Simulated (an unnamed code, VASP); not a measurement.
**C (Diamond): VASP beside the unnamed code**

One calculation is typed for both programs; each brings its own data sets and cutoff. How far apart do they land?

Main program and level: unnamed code; plane waves, with VASP 6.6.1 beside it; zone-centre phonons at PBE and relaxation of cell and atoms at RPBE.

### Step 1. The starting structure

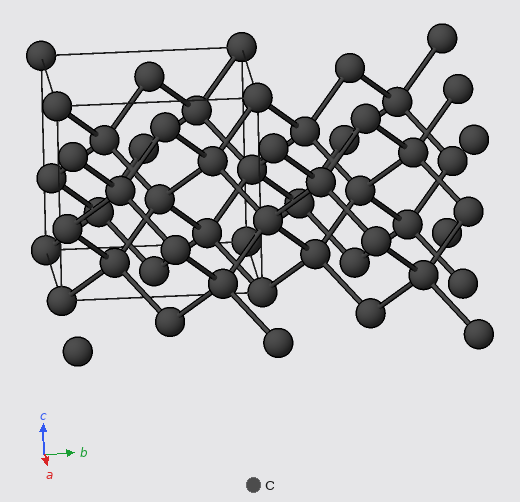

The starting structure, seen slightly off an axis (carbon dark grey). 2×2×1 cells are drawn. This picture shows the conventional cell, with its axes. Bonds to atoms that aren't drawn are left out. Some periodic images of atoms are drawn too.

### Step 2. The unnamed code: zone-centre phonons, PBE

The unnamed code runs on its default PAW (the set named soft_2) files.

Second derivatives magnify differences that forces hide, and they need a tight electronic threshold.

The input, input.yaml:

```yaml
crystal:
  lattice:
    - [0.0, 1.7867098356, 1.7867098356]
    - [1.7867098356, 0.0, 1.7867098356]
    - [1.7867098356, 1.7867098356, 0.0]
  atoms:
    - { symbol: C, position: [0.75, 0.75, 0.75] }
    - { symbol: C, position: [0.5, 0.5, 0.5] }
hamiltonian:
  xc: pbe
  pseudopotentials: { kind: paw }
kpoints:
  mp_grid: { grid: [14, 14, 14] }
scf:
  occupations: { method: fixed }
phonons:
  method: dfpt
  qpoints: [[0, 0, 0]]
  dielectric: true
  rigid_motions: translations
```

On the command line:

```console
dft run input.yaml --threads 4 --pin off --max-ram 9216MiB --backend cpu --events-out ev --progress --plain --runs-dir out
```

Numbers of over 12 decimals in the logs are rounded to 6 here.

The log of the run:

```text
Engine: dft, x86_64-unknown-linux-gnu
Pseudopotentials: kind: paw
Pseudopotential: C, paw, valence charge 4, recommended cutoff 420 eV (normal), C.paw
Functional definition: PBE
  parameter kappa = 0.804
  parameter beta = 0.066725
  exchange = pbe_x(kappa = kappa, mu = beta*pi^2/3)
  correlation = pbe_c(beta = beta)
Crystal: 2 atoms, lattice volume = 11.408 Å³
Basis set: ecut = 420 eV, 229 PW (Γ), exchange–correlation on 40×40×40 points (8 copies of the dense FFT grid, shifted against one another)
Bands: 8, of which v1, the nominal top of the filled ones, is band 4 counted from 1 (3 counted from 0)
Symmetry: 48 space group operations
k-points: 428 of 2744 (irreducible under 4 space group operations, time reversal used)
Non-local potential: C, projectors of the file, l = 0: 2, l = 1: 2, l = 2: 1
PAW form: soft (Blöchl's): semilocal exchange-correlation on the pseudo side does not see the compensation charge
PAW one-centre angular grid: C, 110 points (default); XC on 64 Gauss nodes
Initial density: superposition of atomic densities (neutral atoms: chi_scale 0, normalization atom), corrected by the library's trained network
Initial wavefunctions: pseudopotential atomic-orbital guess
Functional: x = pbe(κ = 0.804, μ = 0.219515), c = pbe(β = 0.066725)
SCF iter   1: F=—  HF=-501.615673 eV  |F-HF|=—  |Δ(HF+E_count)|=         —  Δρ=1.82e-3  dr2=1.19e-4  ethr=1.77e-3  ⟨swp⟩=3.9  Hψ=20140  notcnv=0  defer=727
preconditioner: auto → none  [insulator: Δε(μ)=4.133 eV  Ē_g=19.549 eV  n_scr=0 (ndim 8)  ℏωp=31.1 eV  f_vac=0.000  ε∞_Penn≈3.5]
SCF iter   2: F=—  HF=-501.615722 eV  |F-HF|=—  |Δ(HF+E_count)|=   4.86e-5  Δρ=8.85e-4  dr2=2.42e-5  ethr=1.49e-6  ⟨swp⟩=2.4  Hψ=8350  notcnv=0  defer=788
SCF iter   3: F=—  HF=-501.615772 eV  |F-HF|=—  |Δ(HF+E_count)|=   4.99e-5  Δρ=9.37e-5  dr2=5.70e-7  ethr=3.03e-7  ⟨swp⟩=2.2  Hψ=5532  notcnv=0  defer=597
SCF iter   4: F=—  HF=-501.615772 eV  |F-HF|=—  |Δ(HF+E_count)|=   2.60e-7  Δρ=2.91e-5  dr2=5.67e-8  ethr=7.12e-9  ⟨swp⟩=2.0  Hψ=5119  notcnv=0
SCF iter   5: F=—  HF=-501.615772 eV  |F-HF|=—  |Δ(HF+E_count)|=   4.00e-9  Δρ=7.56e-6  dr2=4.05e-9  ethr=7.09e-10  ⟨swp⟩=2.0  Hψ=5094  notcnv=0
SCF iter   6: F=-501.615772 eV  HF=-501.615772 eV  |F-HF|=2.79e-11  |Δ(HF+E_count)|=  7.33e-10  Δρ=9.94e-7  dr2=7.44e-11  ethr=1.25e-12  ⟨swp⟩=5.2  Hψ=20509  notcnv=0
SCF 1 converged in 6 iterations: F = -501.615772 eV  dr2 = 7.44e-11
  greatest PAW one-centre occupation: 0.643 electrons in one spin orbital (limit 2), on the C atom at site 1 (counted from 0), in its partial waves of l = 0
NSCF: frozen V_eff on 2 k-points
DFPT response loops at Γ: preconditioner auto → none (the input reference at scf.mixing.eps_inf says where Resta's filter doesn't serve); β = 0.50; Broyden in place of MSR1
SCF converged after 6 iterations
Free energy (F): -501.615772 eV
Harris-Foulkes:  -501.615772 eV  (|F-HF|=2.79e-11)
Internal energy: -501.615772 eV  (E = F + TS)
E sigma→0 (E₀):  -501.615772 eV
Fermi energy:    13.215670 eV
--- Per-component energies (eV) ---
  E_band       = 34.173763
  E_kinetic    = 184.148931
  E_local      = -122.809941  (includes V_loc(G=0)·N_el)
  E_nonlocal   = 53.249874
  E_hartree    = 26.847067
  E_xc         = -97.330802
  E_vxc        = -120.824896  (∫ρ·V_xc dr)
  E_paw        = -198.409987  (= ΣΔE_a)
  E_vpaw       = -13.284284  (= ΣTr[D̂ρ^β])
  E_aug_tail   = 0.000018  (compensation charges beyond the density's cutoff)
  E_ewald      = -347.310931
  E_smearing   = -0.000000  (= −TS)
  E_closure    = -0.000000  (closes the sum)
  Σ components = -501.615772   (vs F -501.615772, Δ=0.00e0)
--- Band table (eV; the first three rows and the last of 428) ---
  k-point 0: bands = ["-8.1883", "13.2157", "13.2157", "13.2157", "18.7939", "18.7939", "18.7939", "26.3658"]
  k-point 1: bands = ["-8.0476", "12.2848", "12.9730", "12.9730", "19.1100", "19.1100", "19.3456", "26.4913"]
  k-point 2: bands = ["-7.6267", "10.2489", "12.4088", "12.4088", "19.8509", "19.8509", "20.2917", "26.8602"]
  k-point 427: bands = ["0.4092", "1.8510", "4.5161", "5.8653", "22.9836", "23.9089", "25.7750", "26.0542"]
--- Phonons (Γ-DFPT): 1 representative perturbation + reference, on 428 of 2744 k-points (Σ response iterations 3) ---
  k mesh reduced under 4 symmetry operations, with k and −k counted as one. Each operation leaves every solved perturbation unchanged. A smaller set is not considered because the run solves the response to a homogeneous field
  ASR residual: 2.415e-4 → 0.000e0 eV/Å²; symmetrization residual: 4.974e-14 eV/Å²
  ASR residual per site (eV/Å²): 2.41e-4 2.41e-4
  Γ frequencies (cm⁻¹): 0.00 0.00 0.00 1287.95 1287.95 1287.95
  ε∞ (high-frequency dielectric tensor):
        5.851956    -0.000000     0.000000
        0.000000     5.851956    -0.000000
        0.000000     0.000000     5.851956
  ε⁰ (static dielectric tensor: ions relaxed, cell fixed):
        5.851956    -0.000000     0.000000
        0.000000     5.851956    -0.000000
        0.000000     0.000000     5.851956
  ε⁰ − ε∞ (ionic part):
        0.000000    -0.000000     0.000000
       -0.000000     0.000000     0.000000
        0.000000     0.000000     0.000000
  softest optical mode at Γ: 1287.95 cm⁻¹; the repairs (sum rule, projections) moved no ω² at Γ by more than (2.34 cm⁻¹)²
  Born effective charges Z* (e; rows j = field, columns β = displacement):
    site 0:
         0.00000    0.00000    0.00000
         0.00000    0.00000   -0.00000
         0.00000    0.00000    0.00000
    site 1:
         0.00000   -0.00000    0.00000
        -0.00000    0.00000    0.00000
         0.00000    0.00000    0.00000
  Z* charge neutrality: 2.189e-5 e pre-enforcement
  k-mesh period / interband length: 35.4 Å / 1.75 Å = 20.18 at k = (0.0000, 0.0000, 0.0000), direct gap 5.578 eV — 14 or more, which is no proof of convergence
  optical modes at Γ without the LO–TO term, one row a degenerate level:
      ω (cm⁻¹)  modes    IR ((D/Å)²/amu)
       1287.95      3             0.0000
  optical modes at Γ + LO–TO along q̂ = [1.0000, 0.0000, 0.0000]:
      ω (cm⁻¹)  modes    IR ((D/Å)²/amu)
       1287.95      3             0.0000
  optical modes at Γ + LO–TO along q̂ = [0.0000, 1.0000, 0.0000]:
      ω (cm⁻¹)  modes    IR ((D/Å)²/amu)
       1287.95      3             0.0000
  optical modes at Γ + LO–TO along q̂ = [0.0000, 0.0000, 1.0000]:
      ω (cm⁻¹)  modes    IR ((D/Å)²/amu)
       1287.95      3             0.0000
--- Phonons (arbitrary-q DFPT): 1 explicit q-point ---
  q = [0, 0, 0] (of the zone-centre solve; hermiticity 7.76e-16, symmetrization 9.70e-16): -0.00 0.00 0.00 1287.95 1287.95 1287.95
  sum rule: each row above includes the acoustic sum rule's correction from the zone centre's row sums; it moved no ω² by more than (2.34 cm⁻¹)²
```

It took 2.8 s on 4 threads of AMD EPYC 9B14 (Zen 4), shared host; peak memory 0.49 GiB; 9.4 s of CPU time.

Reading the cycles: dr2 is the Hartree energy of the density residual (eV), the measure of convergence; HF is the Harris–Foulkes estimate of the energy, which meets the free energy F at convergence.

[end of part 1 of 3]

[Lines on the potential files, build, host, timing and source positions are cut from VASP's logs without a mark.]

[Logs are printed without paths, hosts, clocks, repeated set-up lines and the standing remarks that a program may print on its own settings, such as how far it seeks lower states.]

[Hosts, paths, dates, database ids (printed as entryN), source tags and the programs' standing remarks are cut or masked in the printed files.]
